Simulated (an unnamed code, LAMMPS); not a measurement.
# Zn2+ PF6- in diglyme and dimethyl sulfoxide at 350 K (116 atoms): support functions against a reference

Aim: test how closely localised support functions follow the reference on Zn2+ PF6- in diglyme and dimethyl sulfoxide at 350 K (116 atoms), and at what cost. A setting counts as converged where the r.m.s. difference of forces stays under 1 % of the r.m.s. force.

Program: the unnamed code. Level of theory: Kohn-Sham DFT, PBE+D3(BJ), PAW (set soft_2), plane waves. Results are calculated unless marked as measured.

## (1) The starting structure

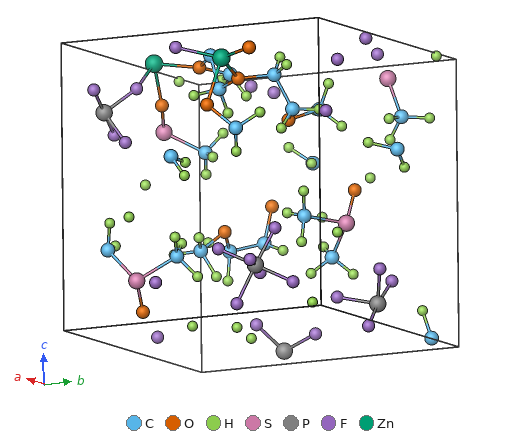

Start, viewed slightly off an axis; carbon blue, oxygen orange, hydrogen green, sulfur pink, phosphorus grey, fluorine purple, zinc teal. Bonds to atoms that aren't drawn are left out. Some periodic images of atoms are drawn too.

The cell holds 116 atoms: 20 C, 10 O, 52 H, 4 S, 4 P, 24 F and 2 Zn. Cell: a = 11.136 Å, b = 11.136 Å, c = 11.136 Å, α = 90.0°, β = 90.0°, γ = 90.0°. 2 diglyme, 4 dimethyl sulfoxide, 2 Zn2+, 4 PF6- placed at random, at 1.55 g/cm³; overlaps pushed apart, then 10 ps at 550 K with stiff harmonic cages for PF6 and BF4 with UFF radii; divalent ions of Li, Roberts, Chakravorty and Merz (J. Chem. Theory Comput. 9, 2733 (2013)); MMFF94 bonds, angles, torsions, charges and radii (Halgren, J. Comput. Chem. 17, 490 (1996)) in harmonic and 12-6 forms; charges of ions scaled by 0.8. Snapshot after 30 ps at 350 K and fixed volume.

Limits known from the start: The network of contacts between molecules at the start is that of the classical potential that made the cell, and needn't be the one that DFT or experiment would give. The density was typed from a rule of thumb and may lie off the real one at this temperature. The Brillouin zone is sampled at Γ only, in a cell whose shortest periodic width is 11 Å.

## (2) How the cell was made

A classical potential supplies the starting structure, since it reaches far longer times than DFT.

This step: classical MD, stiff harmonic cages for PF6 and BF4 with UFF radii; divalent ions of Li, Roberts, Chakravorty and Merz (J. Chem. Theory Comput. 9, 2733 (2013)); MMFF94 bonds, angles, torsions, charges and radii (Halgren, J. Comput. Chem. 17, 490 (1996)) in harmonic and 12-6 forms; charges of ions scaled by 0.8 (LAMMPS 22 Jul 2025 - Update 4).

in.lmp

```
# Zn2+ PF6- in diglyme and dimethyl sulfoxide
units real
atom_style full
boundary p p p
bond_style harmonic
angle_style harmonic
dihedral_style opls
improper_style harmonic
special_bonds lj 0 0 0.5 coul 0 0 0.75
read_data data.lmp
neigh_modify delay 0 every 1 check yes one 4000
comm_modify cutoff 12.0
timestep 0.5
thermo_style custom step time temp pe press density
thermo_modify norm yes
# push overlapping molecules apart
pair_style soft 2.6
pair_coeff * * 0.0
variable a equal ramp(1,60)
fix ad all adapt 1 pair soft a * * v_a
velocity all create 550 579646 mom yes dist gaussian
fix lim all nve/limit 0.03
fix lan all langevin 550 550 50 579647 zero yes
thermo 1000
run 3000 post no
unfix ad
pair_style lj/cut/coul/long 9.0
pair_modify mix arithmetic tail yes
pair_coeff 1 1 0.0678 3.3680   # C
pair_coeff 2 2 0.0763 3.0430   # O
pair_coeff 3 3 0.0216 2.5400   # H
pair_coeff 4 4 0.2681 3.6400   # S
pair_coeff 5 5 0.0763 2.9870   # O
pair_coeff 6 6 0.3050 3.6946   # P
# [... 20 lines left out ...]
compute msd all msd com yes
thermo 7500
fix md all nvt temp 350 350 100
run 30000 post no
print "== T350: mean square displacement over the hold $(c_msd[4]:%.2f) A^2"
unfix md
uncompute msd
write_dump all custom T350.dump id type xs ys zs modify sort id
```

Command:

```console
> lmp -in in.lmp -log none -nocite
```

Numbers of over 12 decimals in the logs are rounded to 6 here.

What it wrote:

```text
LAMMPS (22 Jul 2025 - Update 4)
Reading data file ...
  orthogonal box = (0 0 0) to (11.13582 11.13582 11.13582)
  116 atoms
  orthogonal box = (0 0 0) to (11.13582 11.13582 11.13582)
  152 bonds
  138 angles
  120 dihedrals
WARNING: Bond/angle/dihedral extent > half of periodic box length
   Step          Time           Temp          PotEng         Press         Density
         0   0              550            0.40732981     4880.4552      1.5529987
      1000   500            517.18548      1.9432772      17125.753      1.5529987
      2000   1000           434.29015      1.9392115      24862.106      1.5529987
      3000   1500           489.90858      1.6871752      13704.926      1.5529987
WARNING: Bond/angle/dihedral extent > half of periodic box length
3000 steps with 116 atoms
PPPM initialization ...
  G vector (1/distance) = 0.28700893
  grid = 6 6 6
[... 31 lines left out ...]
10000 steps with 116 atoms
WARNING: Bond/angle/dihedral extent > half of periodic box length
   Step          Time           Temp          PotEng         Press         Density
[... 4 lines left out ...]
WARNING: Bond/angle/dihedral extent > half of periodic box length
5000 steps with 116 atoms
WARNING: Bond/angle/dihedral extent > half of periodic box length
   Step          Time           Temp          PotEng         Press         Density
[... 2 lines left out ...]
     30000   29000          368.7169      -5.2627258      291.07543      1.5529987
     37500   36500          391.38815     -5.3346391      3425.7497      1.5529987
     45000   44000          376.80312     -5.2507301     -8392.4617      1.5529987
     47000   46000          375.77105     -5.0492313     -1534.1409      1.5529987
WARNING: Bond/angle/dihedral extent > half of periodic box length
30000 steps with 116 atoms
== T350: mean square displacement over the hold 4.30 A^2
```

The input also reads data.lmp (atoms, bonds and types; not printed here).

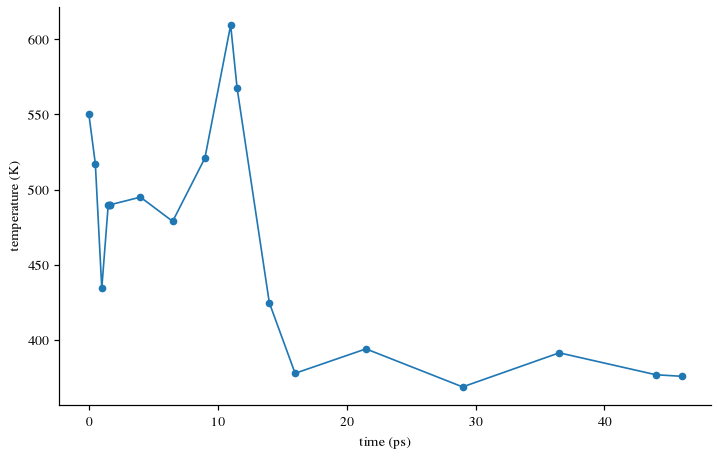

Temperature against time.

## (3) Plane-wave single point

The first run uses the default basis; a harder plane-wave run follows as the reference for the support functions.

input.yaml

```yaml
crystal:
  lattice:
    - [11.13582, 0.0, 0.0]
    - [0.0, 11.13582, 0.0]
    - [0.0, 0.0, 11.13582]
  atoms:
    - { symbol: C, position: [0.45885, 0.36627, 0.93785] }
    - { symbol: O, position: [0.56454, 0.30378, 0.95115] }
    - { symbol: C, position: [0.65058, 0.39338, 0.97227] }
    - { symbol: C, position: [0.68823, 0.44624, 0.8463] }
    - { symbol: O, position: [0.75808, 0.55712, 0.86257] }
    - { symbol: C, position: [0.68087, 0.65639, 0.87804] }
    - { symbol: C, position: [0.62648, 0.69682, 0.76334] }
    - { symbol: O, position: [0.51735, 0.62286, 0.74758] }
    - { symbol: C, position: [0.41212, 0.68768, 0.79399] }
    - { symbol: H, position: [0.38641, 0.29477, 0.93498] }
    - { symbol: H, position: [0.44207, 0.43007, 0.01605] }
    - { symbol: H, position: [0.44564, 0.42144, 0.85916] }
    - { symbol: H, position: [0.60738, 0.46315, 0.02747] }
    - { symbol: H, position: [0.72504, 0.35309, 0.02437] }
    - { symbol: H, position: [0.75878, 0.38486, 0.81875] }
    - { symbol: H, position: [0.62049, 0.44318, 0.77251] }
    - { symbol: H, position: [0.61518, 0.64384, 0.95063] }
    - { symbol: H, position: [0.73819, 0.73546, 0.89835] }
    - { symbol: H, position: [0.67794, 0.68031, 0.69083] }
    - { symbol: H, position: [0.58912, 0.78065, 0.76067] }
    - { symbol: H, position: [0.43543, 0.73608, 0.87615] }
    - { symbol: H, position: [0.33628, 0.6323, 0.80644] }
    - { symbol: H, position: [0.38374, 0.75811, 0.73342] }
    - { symbol: C, position: [0.35618, 0.19095, 0.35391] }
    - { symbol: O, position: [0.26374, 0.2356, 0.42904] }
    - { symbol: C, position: [0.14875, 0.19314, 0.38139] }
    - { symbol: C, position: [0.04865, 0.27408, 0.4166] }
    - { symbol: O, position: [0.02797, 0.29429, 0.54666] }
    - { symbol: C, position: [0.9845, 0.41423, 0.5717] }
    - { symbol: C, position: [0.03063, 0.45601, 0.68271] }
    - { symbol: O, position: [0.95482, 0.54034, 0.74457] }
    - { symbol: C, position: [0.92466, 0.63483, 0.65994] }
    - { symbol: H, position: [0.43995, 0.22938, 0.38428] }
    - { symbol: H, position: [0.33715, 0.24046, 0.26273] }
    - { symbol: H, position: [0.36559, 0.09267, 0.34774] }
    - { symbol: H, position: [0.15816, 0.18952, 0.27838] }
    - { symbol: H, position: [0.14085, 0.10556, 0.4212] }
    - { symbol: H, position: [0.96642, 0.23924, 0.3791] }
    - { symbol: H, position: [0.07198, 0.35869, 0.38191] }
    - { symbol: H, position: [0.00193, 0.47477, 0.49724] }
    - { symbol: H, position: [0.88886, 0.41862, 0.56437] }
    - { symbol: H, position: [0.12045, 0.4989, 0.66545] }
    - { symbol: H, position: [0.05067, 0.37387, 0.74177] }
    - { symbol: H, position: [0.86949, 0.60657, 0.58877] }
    - { symbol: H, position: [0.89411, 0.71327, 0.71223] }
    - { symbol: H, position: [0.00786, 0.66636, 0.61608] }
    - { symbol: C, position: [0.40881, 0.62261, 0.42988] }
    - { symbol: S, position: [0.27668, 0.71542, 0.41519] }
    - { symbol: C, position: [0.19681, 0.61552, 0.31731] }
    - { symbol: O, position: [0.22165, 0.71973, 0.53772] }
    - { symbol: H, position: [0.43998, 0.62794, 0.33523] }
    - { symbol: H, position: [0.47164, 0.65459, 0.50446] }
    - { symbol: H, position: [0.37667, 0.53958, 0.45244] }
    - { symbol: H, position: [0.25325, 0.56399, 0.2577] }
    - { symbol: H, position: [0.14517, 0.66977, 0.2611] }
    - { symbol: H, position: [0.13852, 0.55182, 0.36772] }
    - { symbol: C, position: [0.7245, 0.29474, 0.27258] }
    - { symbol: S, position: [0.77534, 0.16476, 0.19129] }
    - { symbol: C, position: [0.76341, 0.04757, 0.31018] }
    - { symbol: O, position: [0.67859, 0.13614, 0.09977] }
    - { symbol: H, position: [0.80288, 0.32959, 0.32482] }
    - { symbol: H, position: [0.68002, 0.35066, 0.20334] }
    - { symbol: H, position: [0.64739, 0.27252, 0.33029] }
    - { symbol: H, position: [0.67235, 0.02798, 0.33952] }
    - { symbol: H, position: [0.80878, 0.08002, 0.39438] }
    - { symbol: H, position: [0.79495, 0.95707, 0.28763] }
    - { symbol: C, position: [0.13313, 0.85652, 0.79377] }
    - { symbol: S, position: [0.09783, 0.78646, 0.93761] }
    - { symbol: C, position: [0.06937, 0.93148, 0.02659] }
    - { symbol: O, position: [0.97945, 0.7192, 0.92443] }
    - { symbol: H, position: [0.08895, 0.94269, 0.78794] }
    - { symbol: H, position: [0.2275, 0.85916, 0.77332] }
    - { symbol: H, position: [0.10116, 0.79449, 0.72409] }
    - { symbol: H, position: [0.09036, 0.90829, 0.12115] }
    - { symbol: H, position: [0.96735, 0.94945, 0.01982] }
    - { symbol: H, position: [0.14038, 0.99837, 0.99124] }
    - { symbol: C, position: [0.31267, 0.18933, 0.70194] }
    - { symbol: S, position: [0.37472, 0.06266, 0.77471] }
    [... 32 atom lines left out ...]
    - { symbol: F, position: [0.11213, 0.50337, 0.07334] }
    - { symbol: F, position: [0.98956, 0.35248, 0.13778] }
    - { symbol: F, position: [0.19341, 0.31779, 0.10943] }
    - { symbol: F, position: [0.06925, 0.23964, 0.96355] }
    - { symbol: Zn, position: [0.58085, 0.13664, 0.97696] }
    - { symbol: Zn, position: [0.91791, 0.57843, 0.90982] }
kpoints:
  mp_grid: { grid: [1, 1, 1] }
hamiltonian:
  xc: pbe
  dispersion: d3bj
scf:
  occupations: { method: fixed }
output:
  forces: true
  stress: true
  populations: true
  dos:
    method: { smearing: { sigma: 0.15 } }
    de: 0.1
    projected: { site_lists: { C: [C], F: [F], H: [H], O: [O], P: [P] } }
  eigenvalues: true
  write_density: true
  write_potential: true
  volumetric_format: npy
  elf: true
```

Command:

```console
> dft run input.yaml --threads 8 --pin off --max-ram 15872MiB --backend cpu --events-out ev --progress --plain --runs-dir out
```

What it wrote:

```text
Engine: dft, x86_64-unknown-linux-gnu
Pseudopotentials: kind: paw
Pseudopotential: C, paw, valence charge 4, recommended cutoff 420 eV (normal), C.paw
Pseudopotential: O, paw, valence charge 6, recommended cutoff 420 eV (normal), O.paw
Pseudopotential: H, paw, valence charge 1, recommended cutoff 420 eV (normal), H.paw
Pseudopotential: S, paw, valence charge 6, recommended cutoff 420 eV (normal), S.paw
Pseudopotential: P, paw, valence charge 5, recommended cutoff 420 eV (normal), P.paw
Pseudopotential: F, paw, valence charge 7, recommended cutoff 420 eV (normal), F.paw
Pseudopotential: Zn, paw, valence charge 12, recommended cutoff 420 eV (normal), Zn.paw
[... 5 lines on functional and potentials left out ...]
Crystal: 116 atoms, lattice volume = 1380.914 Å³
Basis set: ecut = 420 eV, 27081 PW (Γ), exchange–correlation on 150×150×150 points (8 copies of the dense FFT grid, shifted against one another)
Bands: 330, of which v1, the nominal top of the filled ones, is band 214 counted from 1 (213 counted from 0)
Symmetry: 1 space group operations
Space group: P1 (ITA 1), of the structure as read, at distance tolerance 1.1e-4 Å
k-points: 1
[... 15 lines on functional and potentials left out ...]
Initial density: superposition of atomic densities (neutral atoms: chi_scale 0, normalization atom), corrected by the library's trained network
Initial wavefunctions: pseudopotential atomic-orbital guess
Functional: x = pbe(κ = 0.804, μ = 0.219515), c = pbe(β = 0.066725)
SCF iter   1: F=—  HF=-44195.892989 eV  |F-HF|=—  |Δ(HF+E_count)|=         —  Δρ=5.73e-3  dr2=5.67e-1  ethr=1.77e-3  ⟨swp⟩=6.0  Hψ=1307  notcnv=0  defer=109
preconditioner: auto → Resta (q_TF=auto, 2.244 Å⁻¹)  ε∞=2.5  [insulator: Δε(μ)=3.923 eV  Ē_g=16.521 eV  n_scr=250 (ndim 8)  ℏωp=20.4 eV  f_vac=0.309  ε∞_Penn≈2.5]
SCF iter   2: F=—  HF=-44195.766401 eV  |F-HF|=—  |Δ(HF+E_count)|=   1.27e-1  Δρ=2.98e-3  dr2=1.24e-1  ethr=1.32e-4  ⟨swp⟩=3.0  Hψ=565  notcnv=0  defer=114
SCF iter   3: F=—  HF=-44195.749631 eV  |F-HF|=—  |Δ(HF+E_count)|=   1.68e-2  Δρ=1.34e-3  dr2=4.22e-2  ethr=2.91e-5  ⟨swp⟩=3.0  Hψ=437  notcnv=0  defer=114
SCF iter   4: F=—  HF=-44195.741145 eV  |F-HF|=—  |Δ(HF+E_count)|=   8.49e-3  Δρ=5.54e-4  dr2=5.52e-3  ethr=9.85e-6  ⟨swp⟩=3.0  Hψ=410  notcnv=0  defer=114
SCF iter   5: F=—  HF=-44195.739980 eV  |F-HF|=—  |Δ(HF+E_count)|=   1.16e-3  Δρ=3.09e-4  dr2=1.31e-3  ethr=1.29e-6  ⟨swp⟩=2.0  Hψ=569  notcnv=0  defer=114
SCF iter   6: F=—  HF=-44195.739694 eV  |F-HF|=—  |Δ(HF+E_count)|=   2.86e-4  Δρ=1.08e-4  dr2=1.63e-4  ethr=3.06e-7  ⟨swp⟩=3.0  Hψ=440  notcnv=0  defer=113
SCF iter   7: F=—  HF=-44195.739694 eV  |F-HF|=—  |Δ(HF+E_count)|=   1.30e-7  Δρ=4.34e-5  dr2=2.45e-5  ethr=3.81e-8  ⟨swp⟩=3.0  Hψ=410  notcnv=0  defer=113
SCF iter   8: F=—  HF=-44195.737706 eV  |F-HF|=—  |Δ(HF+E_count)|=   1.99e-3  Δρ=1.57e-5  dr2=3.38e-6  ethr=5.72e-9  ⟨swp⟩=2.0  Hψ=544  notcnv=0  defer=113
SCF iter   9: F=—  HF=-44195.737705 eV  |F-HF|=—  |Δ(HF+E_count)|=   3.47e-7  Δρ=6.74e-6  dr2=6.46e-7  ethr=7.89e-10  ⟨swp⟩=3.0  Hψ=422  notcnv=0  defer=113
SCF iter  10: F=-44195.737705 eV  HF=-44195.737705 eV  |F-HF|=4.62e-8  |Δ(HF+E_count)|=   1.00e-7  Δρ=2.32e-6  dr2=7.71e-8  ethr=2.34e-11  ⟨swp⟩=29.0  Hψ=3732  notcnv=0
SCF 1 converged in 10 iterations: F = -44195.737705 eV  dr2 = 7.71e-8
  greatest PAW one-centre occupation: 0.993 electrons in one spin orbital (limit 2), on the Zn atom at site 115 (counted from 0), in its partial waves of l = 2
WARN: The input density's exchange-correlation potential varies sharply where the density is thin. Do not read a vacuum level from v_tot or v_xc, or from such a field of the output density. On a cell that repeats whose density bears no net charge and no dipole along the vacuum's axis use v_es (v_loc + v_h of the components); [...]
SCF converged after 10 iterations
Free energy (F): -44195.737705 eV
Harris-Foulkes:  -44195.737705 eV  (|F-HF|=4.62e-8)
Internal energy: -44195.737705 eV  (E = F + TS)
E sigma→0 (E₀):  -44195.737705 eV
Fermi energy:    0.529461 eV
--- Per-component energies (eV) ---
  E_band       = -3618.122268
  E_kinetic    = 10321.678108
  E_local      = -56221.769541  (includes V_loc(G=0)·N_el)
  E_nonlocal   = 4351.153458
  E_hartree    = 23410.086252
  E_xc         = -4997.284626
  E_vxc        = -5896.245178  (∫ρ·V_xc dr)
  E_paw        = -16766.452911  (= ΣΔE_a)
  E_vpaw       = -2993.115761  (= ΣTr[D̂ρ^β])
  E_aug_tail   = 0.003279  (compensation charges beyond the density's cutoff)
  E_ewald      = -4286.619091
  E_disp       = -6.532633  (pairwise vdW)
  E_smearing   = -0.000000  (= −TS)
  E_closure    = -0.000000  (closes the sum)
  Σ components = -44195.737705   (vs F -44195.737705, Δ=0.00e0)
--- Forces (eV/Å), atoms counted from 1 ---
  atom   1  C     -4.56536642    -0.56617740     1.08745820
  atom   2  O      0.60455463     1.98294869    -0.05760205
  atom   3  C      1.08781881     1.11969242    -0.49531222
  atom   4  C      1.98818480    -1.36739888     0.86710109
  atom   5  O     -3.46222431    -1.28360303    -0.95084552
  atom   6  C      0.73856476     2.99925717     0.28218231
  atom   7  C     -3.59767401    -3.01557120     2.22483434
  atom   8  O     -1.43160386    -0.00476041    -0.32970373
  atom   9  C      2.12590496     0.65435450    -0.20265469
  atom  10  H      0.52541209     1.09643870     0.19020813
  atom  11  H      0.07682485    -0.94237217    -0.58905590
  atom  12  H      0.61537749     0.15659026    -0.77975015
  atom  13  H      0.37425623     0.02015079     0.12700842
  atom  14  H      0.04131859     0.33506083    -0.63527314
[...]
atom 115  Zn    -2.23974549    -2.33830623    -0.03120645
  atom 116  Zn     0.36176095    -0.95241310    -1.68066088
  max |Σ_I F_I| component: 2.01e-4 eV/Å
--- Stress (GPa, compression-positive) ---
        4.779813      -0.136390       0.358801
       -0.136389       3.975878       0.195767
        0.358801       0.195767       2.483943
  P = ⅓ Tr σ = 3.7465 GPa (37.465 kbar)
--- Band table (eV) ---
  k-point 0: bands = ["-26.6418", "-26.4667", "-26.1735", "-25.9621", [... 314 levels ...], "11.1144", "11.1798", "11.2339", "11.2578", "11.3038", "11.3816", "11.4287", "11.5071", "11.5430", "11.5673", "11.6008", "11.6711"]
--- Löwdin populations: 116 sites ---
  site symbol       q [e]
     0      C      4.2269
     1      O      6.3610
     2      C      4.0659
[...]
115     Zn     10.3974
  spilling = 0.012803 (of n_electrons = 428.000000)
```

The job ended after 17 s (8 threads of Intel Xeon Platinum 8488C (Sapphire Rapids), shared host; peak memory 1.8 GiB; 92 s of CPU time).

The program notes that the exchange-correlation potential is rough where the density is thin.

Read from the output:

```yaml
free_energy: -44195.7377 eV
free_energy_per_atom: -380.9977 eV/atom
scf_cycles: 10
pressure: 3.747 GPa
r_m_s_force_component: 1.207 eV/Å
longest_force: 5.195 eV/Å
fermi_energy: 0.5295 eV
spacing_of_highest_filled_and_lowest_empty_level: 3.329 eV
spilling_of_the_projection: 0.0128
```

The r.m.s. force component of 1.2 eV/Å sets the scale for the differences below.

(Continued in part 2 of 4.)

[Logs are printed without paths, hosts, clocks, repeated set-up lines and the standing remarks that a program may print on its own settings, such as how far it seeks lower states.]

[Hosts, paths, dates, database ids (printed as entryN), source tags and the programs' standing remarks are cut or masked in the printed files.]

[The MMFF94 radii named for the starting cell were scaled by 0.96; in molecules described by MMFF94, hydrogen bound to N, O or S took a small fixed 12-6 site in their place.]
